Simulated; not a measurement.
# Relaxation around Bi on the Al site in Al₂O₃

Bi on the Al site in Al₂O₃, a crystal with space group R3̄c: neutral, in a supercell of 80 atoms. The atoms were relaxed with PBEsol.

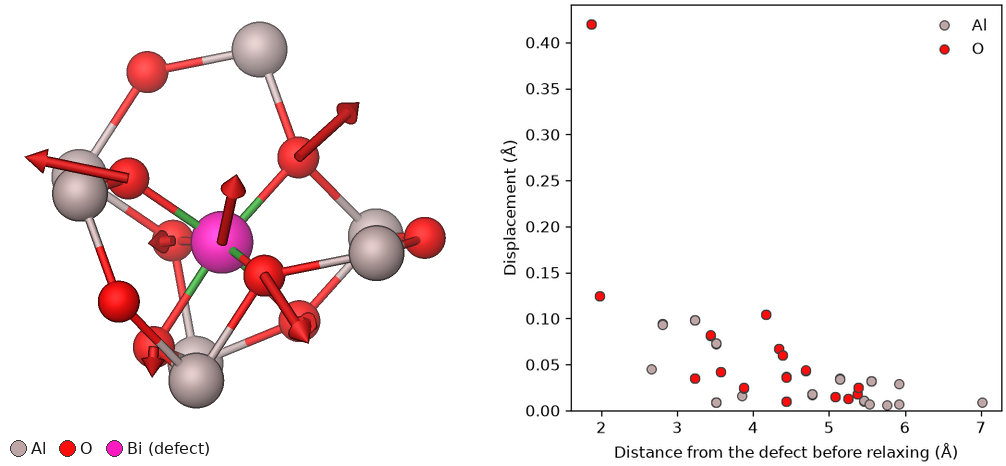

Left: the surroundings of the defect before relaxing, with arrows 4 times as long as the displacements. Right: how far each other atom moves.

The nearest neighbours of the Bi atom are six O. Their distance from it grows from 1.92 to 2.24 Å on average. Bi itself leaves the site's centre by 0.37 Å. The largest displacement of another atom is 0.42 Å; beyond 4.8 Å, half the shortest distance between a defect and its periodic image, no atom moves by more than 0.04 Å.

Measured cost: 60 s on 4 threads of Intel Xeon Platinum 8259CL at 2.50GHz (Skylake/Cascade Lake), shared host (relaxation of atoms, PBEsol, Al31BiO48, 80 atoms, k-mesh 1×1×1, cutoff 420 eV).
